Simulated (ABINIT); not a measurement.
# Bands of Cl₂ along high-symmetry lines

Cl₂ in the orthorhombic space group Cmce; a = 6.290 Å, b = 4.500 Å and c = 8.210 Å. The plot shows bands calculated in ABINIT with the PBE functional (a plane-wave cutoff of 680 eV). Dots are the computed points. Zero is the top of the valence band.

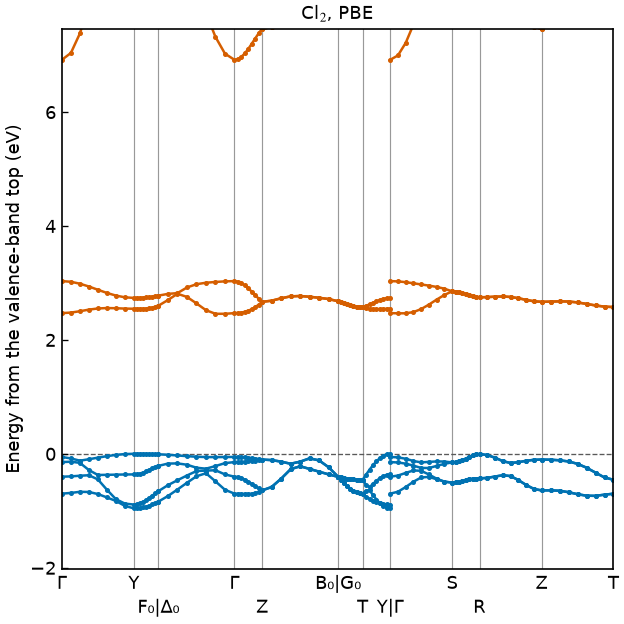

## Questions

1. Where on the path does the valence band peak?
2. Where is the bottom of the conduction band?
3. Is the gap on this path direct, and how large is it?

## Answers

1. At Y. Another maximum, at R, lies only 5 meV lower.
2. Between Γ and Δ₀ (about 25 % of the way from Γ). Another minimum, between Γ and S (about 12 % of the way from Γ), lies only 8 meV higher.
3. Indirect, 2.46 eV; the smallest vertical gap is 2.51 eV.

Gaps from PBE tend to fall short of measured ones, often by a third or more.

Measured cost of this study's runs, whether or not they are used above (ABINIT, PBE, Cl, 4 atoms, cutoff 25 Ha), all on 4 MPI ranks of Arm Neoverse V1, shared host:

| run | k-mesh | wall time |
| --- | --- | --- |
| SCF | 6×6×4 | 31 s |
| bands | – | 36 s |

Each time is that of one step. Some steps read the files of earlier runs, which need not all be listed here.
